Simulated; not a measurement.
# S_P in P4Ru (P2_1/c), charge 0, part 2 of 3

How does the lattice of P4Ru (P2_1/c) respond to S_P at charge 0, and which states lie at the filling edge? The model is a cell of 40 host atoms with 1 P taken out and 1 S put in.

Plane-wave PAW DFT, PBEsol; relaxation and single points of a defect supercell.

So far: The starting structure; Relaxing the atoms, PBEsol.

## 2. Relaxing the atoms, PBEsol (continued)

Level of this step: plane-wave PAW DFT, PBEsol; relaxation of all atoms of a defect supercell.

The steps of the relaxation:

```
step  energy less that of the first step (eV)  largest force component (eV/Å)
   1                                   0.0000                          1.8966
   2                                  -1.1357                          0.7290
   3                                  -1.5370                          0.2039
   4                                  -1.5468                          0.1405
   5                                  -1.5574                          0.1181
   6                                  -1.5588                          0.0221
   7                                  -1.5591                          0.0110
   8                                  -1.5593                          0.0076
```

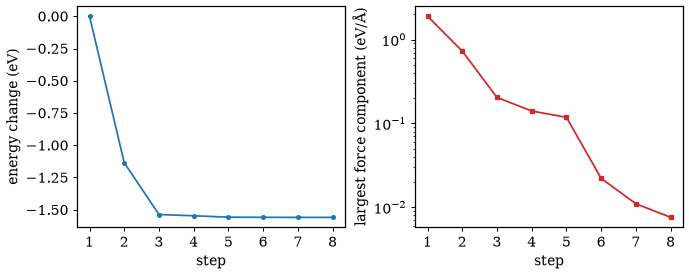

Energy and largest force along the relaxation.

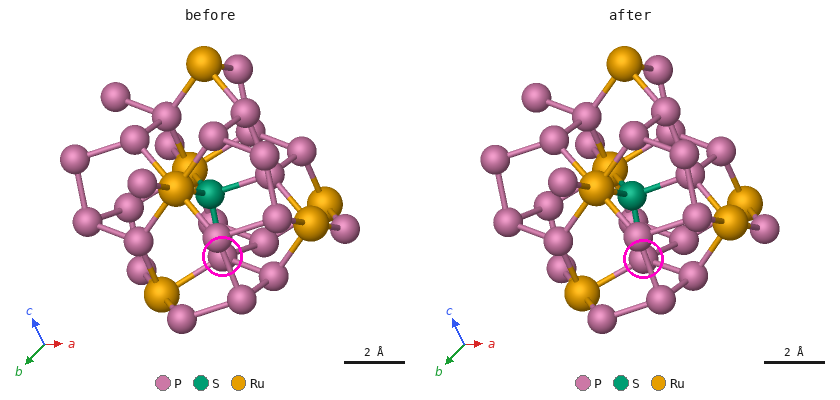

Before and after: the atoms that start within 5 Å of the centre. P20, which moves most, is ringed if it is among them.

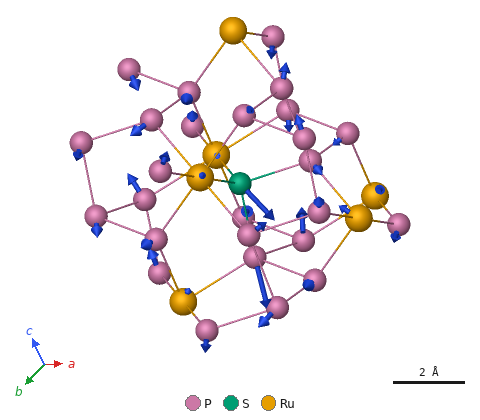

Displacements in the relaxation from the typed sites near the centre, exaggerated, the mean shift taken out; the longest in the cell stands for 0.10 Å.

The atoms that moved most (Å, from the sites as typed, ahead of the random displacement, the mean shift of all atoms taken out):

```
atom      dx      dy      dz  length
 P20  -0.049  -0.077   0.041   0.100
 S16  -0.077  -0.044   0.020   0.091
 P28   0.014   0.063   0.011   0.066
 P29  -0.026   0.039   0.017   0.050
 P27   0.035   0.032  -0.007   0.048
 P21   0.022  -0.042  -0.004   0.048
  P1  -0.008   0.032   0.034   0.048
  P8   0.018   0.032  -0.027   0.046
```

Final coordinates:

```xyz
40
Lattice="-5.8247 4.6580 6.9869 3.5000 -4.6580 6.9906 5.8247 4.6580 -6.9869" Properties=species:S:1:pos:R:3 pbc="T T T"
P     4.5349    3.7942   -5.1983
P     3.3748   -0.8729    1.7781
P    -1.2889    3.7924    1.7700
P     3.3729    3.7772    1.7649
P     0.7094    1.4419    1.6987
P     5.3610    1.4659    1.7347
P     0.7278    6.1167    1.7044
P    -0.4427    1.4651    8.6906
P     0.1350    0.8585    5.1925
P     4.8041    0.8598    5.2038
P     0.1347    5.5284    5.2275
P    -1.0372    0.8574   12.1815
P     3.9582    3.1913   -1.7255
P     2.7934   -1.4643    5.2692
P    -1.8643    3.2016    5.2736
S     2.7223    3.1734    5.2706
P     2.9839    1.5814   -0.6295
P     7.6568    1.5914   -0.6058
P     2.9957    6.2399   -0.6252
P     1.7924    1.5394    6.4133
P     1.1016   -0.7544    4.0979
P     5.7591   -0.7506    4.0975
P     1.0607    3.9237    4.0877
P    -0.0565   -0.7487   11.0873
P     1.6791    3.0601    0.5933
P     0.5123   -1.5884    7.6107
P    -4.1292    3.0659    7.5875
P     0.5124    3.0965    7.6076
P     3.5583    5.4011   -4.0938
P     2.4030    0.7276    2.8744
P    -2.2537    5.4045    2.8676
P     2.4248    5.3990    2.8668
Ru    5.2533    2.3197   -3.4977
Ru    4.0769   -2.3347    3.4910
Ru   -0.5540    2.3345    3.4888
Ru    4.0812    2.3221    3.4787
Ru   -0.0010   -0.0002    0.0041
Ru    4.6558    0.0168    0.0130
Ru   -0.0009    4.6620   -0.0180
Ru   -1.1579   -0.0082    6.9814
```

The largest force component ends at 0.0076 eV/Å, within the tolerance of 0.01 eV/Å. The energy fell by 1.56 eV, counted from the randomly displaced start.

Neighbours of S16 at the end:

```
atom  distance (Å)
 P23         2.173
 P20         2.200
Ru37         2.404
Ru36         2.405
 P10         3.113
 P12         3.123
 P28         3.217
 P32         3.289
 P24         3.345
```

## 3. Single point

This run also reports how far each state near the gap is spread, and the spin density at the nuclei.

Contents of q0_M1.point/input.yaml:

```yaml
crystal:
  checkpoint: "../q0_M1.relax.run"
  host: checkpoint
basis:
  ecutwfc: 420
  xc_grid: 2
hamiltonian:
  xc: pbesol
kpoints:
  mp_grid: { grid: [1, 1, 1] }
magnetization:
  spin_polarized: true
  initial_magnetization: 1
  spin_locking: { lock_magnetization: hard }
scf:
  occupations: { method: fixed }
  max_iter: 100
output:
  forces: true
  eigenvalues: true
  charged_corrections:
    epsilon: [[18.16, 0.0, 0.5], [0.0, 19.61, 0.0], [0.5, 0.0, 18.25]]
    static_epsilon: [[23.64, 0.0, 0.68], [0.0, 24.71, 0.0], [0.68, 0.0, 21.72]]
    defect_position: [0.721182, 0.767819, 0.737443]
  eigenstates: { localisation: true }
  populations: true
  efg: {}
checkpoint:
  read: "../q0_M1.relax.run"
  write: "../q0_M1.point.run"
  compress: false
  write_wavefunctions: false
  write_every: 100000
```

Run with:

```bash
> dft run input.yaml --threads 2 --pin off --max-ram 3768MiB --backend cpu --events-out ev --progress --plain --runs-dir out
```

Numbers of over 12 decimals in the logs are rounded to 6 here.

Output:

```text
[...]
crystal.checkpoint: the structure is that of <dir>, a `relax` run, at its step 8: its result, under pbesol at a charge of 0 e; 40 atoms read, 0 with a starting moment; crystal.structure_sha256 for this input is
Ru: output.efg is read without spin–orbit coupling, which moves field gradients at and beside such atoms by some per cent and up to a factor of two; PAW files take it under magnetization.noncollinear and magnetization.spin_orbit
[...]
Crystal: 40 atoms, lattice volume = 607.143 Å³
Basis set: ecut = 420 eV, 11855 PW (Γ), exchange–correlation on 144×128×144 points (8 copies of the dense FFT grid, shifted against one another)
Bands: 185, of which v1, the nominal top of the filled ones, is band 145 counted from 1 (144 counted from 0)
Symmetry: 1 space group operations
[...]
k-points: 1
[...]
Stability of the state it starts from, as read at its close in the collinear treatment: not read negative (Ritz values of 1 − χ₀K, real part plus size of imaginary part, from 0.97 to 1.1, by its mixing steps under no symmetry); [...]
Starting moments: Σ|m| = 1 μB on 40 of 40 sites; this step starts from the density that it was given
[...]
SCF iter   1: F=—  HF=-70376.354872 eV  |F-HF|=—  |Δ(HF+E_count)|=         —  Δρ=3.14e-7 (↑3.14e-7 ↓3.13e-7)  dr2=2.08e-9  dr2_m=5.04e-11  M=1.000 μB ∫|m|=1.148 μB  β_m=0.30  ethr=2.26e-12  ⟨swp⟩=3.5  Hψ=901  notcnv=0
[...]
SCF iter   2: F=-70376.354872 eV  HF=-70376.354872 eV  |F-HF|=5.82e-11  |Δ(HF+E_count)|=  2.91e-11  Δρ=2.35e-7 (↑2.29e-7 ↓2.35e-7)  dr2=1.13e-9  dr2_m=2.73e-11  M=1.000 μB ∫|m|=1.148 μB  ethr=1.00e-12  ⟨swp⟩=1.0  Hψ=378  notcnv=0
SCF 1 converged in 2 iterations: F = -70376.354872 eV  dr2 = 1.13e-9
[...]
SCF converged after 2 iterations
[...]
Magnetization: 1.0000 μB (145.0000 up, 144.0000 down)
Absolute magnetization: 1.1538 μB (∫|ρ↑−ρ↓|, with the PAW one-centre terms)
[...]
Per-site moments (μB) at R_I (Å): [(0.00682555, 0.898262), (0.00798728, 0.894996), (0.00850275, 0.897219), [... 37 left out ...]
Free energy (F): -70376.354872 eV
[...]
Internal energy: -70376.354872 eV  (E = F + TS)
E sigma→0 (E₀):  -70376.354872 eV
Fermi energy:    12.469616 (↑ 12.469616, ↓ 11.882994) eV
[...]
--- Forces (eV/Å), atoms counted from 1 ---
  atom   1  P     -0.00384116    -0.00218175     0.00027639
  atom   2  P      0.00205278     0.00016016     0.00013624
  [... 7 atoms left out ...]
  atom  10  P     -0.00128922    -0.00224443    -0.00021583
  [... 1 atom left out ...]
  atom  12  P     -0.00191069    -0.00336770    -0.00127240
  [... 3 atoms left out ...]
  atom  16  S      0.00565880    -0.00061703     0.00360198
  [... 3 atoms left out ...]
  atom  20  P     -0.00055605    -0.00005219     0.00344651
  [... 2 atoms left out ...]
  atom  23  P     -0.00756022     0.00428342    -0.00354192
  atom  24  P      0.00077964     0.00313467    -0.00229781
  [... 3 atoms left out ...]
  atom  28  P      0.00458483     0.00514863    -0.00682067
  [... 3 atoms left out ...]
  atom  32  P      0.00176917    -0.00295552     0.00272634
  [... 3 atoms left out ...]
  atom  36  Ru    -0.00019761    -0.00114362     0.00411975
  atom  37  Ru     0.00674347    -0.00690123    -0.00563615
  [... 3 atoms left out ...]
  max |Σ_I F_I| component: 1.28e-5 eV/Å
--- PAW observables at the nuclei: V_zz in 10²¹ V/m², potentials from the cell's mean, atoms counted from 1 ---
  [... 18 lines on atoms farther from the defect left out ...]
  atom  10  P  V_zz =    -8.060772   η = 0.7320   by run symmetry: allowed
            electrostatic potential = -1498.579184 V   contact ρ = 15963.122076 e/Å³   contact ρ_s (e/Å³): all electrons +0.697604, valence +0.677134
  [... 2 lines on atoms farther from the defect left out ...]
  atom  12  P  V_zz =    -8.421779   η = 0.7272   by run symmetry: allowed
[...]
atom  16  S  V_zz =    -9.747466   η = 0.9466   by run symmetry: allowed
[...]
atom  20  P  V_zz =    +7.206322   η = 0.6693   by run symmetry: allowed
[...]
atom  23  P  V_zz =    -7.439378   η = 0.9312   by run symmetry: allowed
[...]
atom  24  P  V_zz =    -4.427553   η = 0.6219   by run symmetry: allowed
[...]
atom  28  P  V_zz =    -4.592008   η = 0.6840   by run symmetry: allowed
[...]
atom  32  P  V_zz =    -5.009110   η = 0.8383   by run symmetry: allowed
[...]
atom  36  Ru V_zz =   -11.362020   η = 0.0905   by run symmetry: allowed
[...]
atom  37  Ru V_zz =   -11.200622   η = 0.2712   by run symmetry: allowed
[...]
--- Band table (eV) ---
[...]
--- Löwdin populations: 40 sites ---
  site symbol       q [e]    m [muB]
     0      P      4.9283     0.0105
     1      P      4.9332     0.0146
  [... 7 atoms left out ...]
     9      P      4.9521     0.0163
  [... 1 atom left out ...]
    11      P      4.9534     0.0167
  [... 3 atoms left out ...]
    15      S      5.9152     0.0212
  [... 3 atoms left out ...]
    19      P      4.7567     0.0837
  [... 2 atoms left out ...]
    22      P      4.7382     0.0543
    23      P      4.8224     0.0445
  [... 3 atoms left out ...]
    27      P      4.8153     0.0593
  [... 3 atoms left out ...]
    31      P      4.7979     0.0359
  [... 3 atoms left out ...]
    35     Ru     16.0597    -0.0039
    36     Ru     16.0613    -0.0039
  [... 3 atoms left out ...]
  spilling = 0.013028 (of n_electrons = 289.000000)
```

Elapsed: 20 s, on 2 threads of Arm Neoverse V2, shared host; peak memory 0.98 GiB; 37 s of CPU time.

From eigenstates.tsv, first k-point; energies on the run's zero. The participation number counts the atoms that a state is spread over, of 40; bands count from 0.

```
spin  band  energy (eV)  occupation  participation  largest share on  share
down   138       11.087        1.00           21.3              Ru38   0.09
down   139       11.115        1.00           31.4              Ru33   0.06
down   140       11.131        1.00           23.9              Ru39   0.09
down   141       11.281        1.00           15.9              Ru33   0.10
down   142       11.812        1.00           31.8               P15   0.05
down   143       11.883        1.00           31.8               P12   0.05
down   144       12.573        0.00           33.2               P20   0.06
down   145       12.778        0.00           14.5              Ru35   0.14
down   146       12.793        0.00           16.6              Ru38   0.14
down   147       12.806        0.00           22.9              Ru39   0.09
down   148       12.823        0.00           15.8              Ru37   0.13
  up   139       11.101        1.00           26.2              Ru35   0.08
  up   140       11.121        1.00           21.5              Ru39   0.10
  up   141       11.276        1.00           15.9              Ru33   0.10
  up   142       11.803        1.00           31.8               P15   0.05
  up   143       11.874        1.00           31.8               P12   0.05
  up   144       12.470        1.00           32.9               P20   0.06
  up   145       12.753        0.00           14.6              Ru35   0.15
  up   146       12.763        0.00           11.7              Ru38   0.17
  up   147       12.782        0.00           19.9              Ru37   0.11
  up   148       12.803        0.00           16.5              Ru37   0.12
  up   149       13.351        0.00           34.4               P20   0.06
```

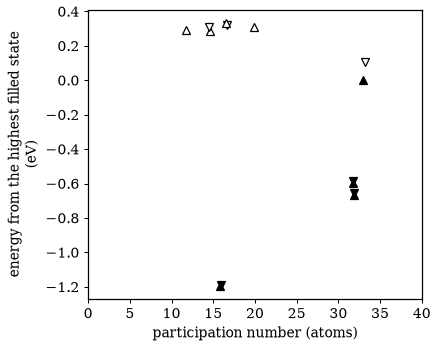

States next to the filling edge at the first k-point: energy against spread. Filled marks are occupied, open marks empty; triangles up and down are the spins.

Under PBEsol at the zone centre alone, the highest filled state is spin up, spread over 33 of 40 atoms, and the lowest empty one, 0.10 eV above it, is spin down, spread over 33 of 40 atoms.

Valence electrons by atom (Löwdin), nearest atoms first, with the excess over far atoms of the same element, which can also hold differences between inequivalent host sites (the log counts sites from 0):

```
atom  distance from the centre (Å)  electrons  excess
 S16                          0.09      5.915       -
 P23                          2.21      4.738  -0.126
 P20                          2.28      4.757  -0.108
Ru37                          2.36     16.061  -0.008
Ru36                          2.37     16.060  -0.009
 P12                          3.04      4.953   0.089
 P10                          3.10      4.952   0.088
 P32                          3.25      4.798  -0.067
```

The atoms' spheres hold 0.38 of the 1 μB, none over 0.04 μB.

Contact couplings A = (2/3) μ0 ge μB gN μN ρs / (2S h), for each element's most abundant magnetic isotope:

```
atom  isotope  distance from the centre (Å)  contact spin density (e/Å³)  A (MHz)
  P8      31P                          5.04                        0.890    238.8
 P15      31P                          4.66                        0.758    203.4
 P12      31P                          3.04                        0.740    198.6
  P3      31P                          5.40                        0.726    194.7
  P7      31P                          4.12                        0.701    188.2
 P10      31P                          3.10                        0.698    187.2
 P11      31P                          3.52                        0.632    169.7
  P9      31P                          3.56                        0.595    159.6
  P1      31P                          3.62                        0.570    153.0
  P2      31P                          5.40                        0.533    143.1
```

(Part 2 of 3 ends here.)

[Logs are printed without paths, hosts, clocks, repeated set-up lines and the standing remarks that a program may print on its own settings, such as how far it seeks lower states.]

[Hosts, paths, dates, database ids (printed as entryN), source tags and the programs' standing remarks are cut or masked in the printed files.]

[A defect's name tells the site on which it was built; relaxed atoms can leave that site.]

[For some hosts the program warned that the k-mesh of the response run may be too coarse for force constants and the static dielectric constant; such warnings are not shown here.]
